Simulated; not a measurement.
## Li$_{4}$H$_{3}$ (charge −1): single-point calculation

Li$_{4}$H$_{3}$, charge −1, multiplicity 3, computed with UKS PBE-D4/def2-TZVPD.

The geometry comes from this level: PBE-D4/def2-TZVP.

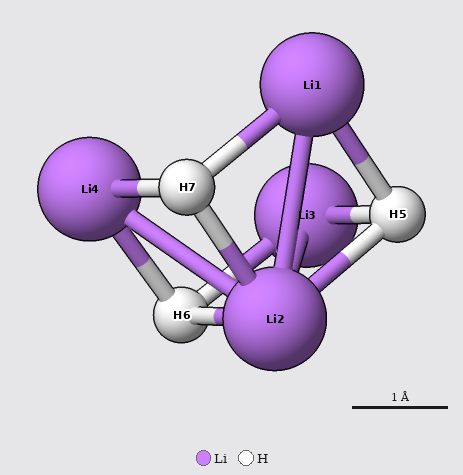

**Figure 1.** The input geometry (ball-and-stick view, seen at a tilt; atoms are numbered from 1 in the order of the input). Sticks mark near contacts. Bond lengths as drawn: H–Li 1.82 to 1.83 Å and Li–Li 2.49 to 2.50 Å.

## Input
```yaml
crystal:
  periodic: [false, false, false]
  atoms:
    - {symbol: Li, position_ang: [1.361227, -0.922944, 0.480444]}
    - {symbol: Li, position_ang: [-0.763494, 0.304036, 0.951666]}
    - {symbol: Li, position_ang: [-0.759989, -0.937387, -1.216283]}
    - {symbol: Li, position_ang: [0.641033, 1.371193, -0.812841]}
    - {symbol: H, position_ang: [-0.385516, -1.423451, 0.494063]}
    - {symbol: H, position_ang: [-1.082671, 0.797276, -0.777411]}
    - {symbol: H, position_ang: [0.989409, 0.811277, 0.880371]}
basis:
  gaussian: {orbitals: def2-TZVPD, initial_orbitals: start.molden}
total_charge: -1
magnetization: {spin_polarized: true, initial_magnetization: 2}
hamiltonian: {xc: pbe, dispersion: d4}
scf: {omitted_lower_state_checks: [starts]}
output: {orbitals: {seedname: orbitals}}
```

Machine: 4 threads of Arm Neoverse V2, 23 GiB of memory available, shared host.

Command:
```bash
dft run in.yaml --threads 4 --pin off --events-out ev --progress --plain --max-ram 3916MiB
```

## The program's output
```
Functional definition: PBE
  name "PBE"
  cite "Perdew, Burke & Ernzerhof, Phys. Rev. Lett. 77, 3865 (1996) doi:10.1103/PhysRevLett.77.3865"
  parent pbe
  parameter kappa = 0.804
  parameter beta = 0.06672455060314922
  exchange = pbe_x(kappa = kappa, mu = beta*pi^2/3)
  correlation = pbe_c(beta = beta)
these checks for a lower state are left out or cut short: starts
813 factors; their error is unknown
mean field evaluation 1: about -865.0941 eV, gradient 4.0e0 eV
mean field evaluation 2: about -865.1344 eV, gradient 7.8e-2 eV
mean field evaluation 4: about -865.1340 eV, gradient 1.8e-2 eV
mean field evaluation 8: about -865.0964 eV, gradient 7.5e-1 eV
mean field evaluation 16: about -865.1348 eV, gradient 1.0e-4 eV
mean field -865.13477506 eV, -31.7931165739 hartree, gradient 5.1e-6 eV, S^2 2.001285; 0 other end points of the search recorded, 0 dependent functions left out
reference -865.13481337 eV, -31.7931179821 hartree; 9, 7 occupied and 86, 88 virtual orbitals, 813 factors
Total energy: -865.34272325 eV, -31.8007585289 hartree
Checks for a lower state left out: starts
```

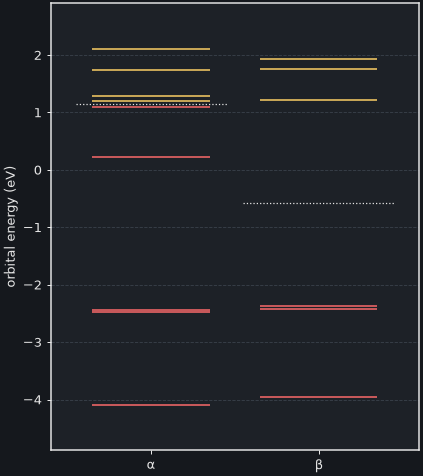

**Figure 2.** Orbital energies near the frontier for α and β spins; the dotted line parts filled from empty levels, and levels within 0.02 eV of each other stand side by side. α: highest filled 1.10 eV, lowest empty 1.21 eV, 0.11 eV apart; β: highest filled −2.38 eV, lowest empty 1.22 eV, 3.60 eV apart.

## Key numbers

- outcome: converged
- total energy: −865.3427 eV
- mean-field energy: −865.1348 eV
- dispersion energy: −0.2079 eV
- ⟨S²⟩: 2.001
- SCF solution under orbital rotations: stable
- HOMO (either spin): 1.10 eV
- LUMO (either spin): 1.21 eV
- wall time: 2.2 s (CPU time 8.1 s)
- peak memory: 0.22 GiB

## Remarks

The highest filled orbital lies above zero: either the extra electron isn't bound at this level, or the self-interaction error of the functional lifts the level.
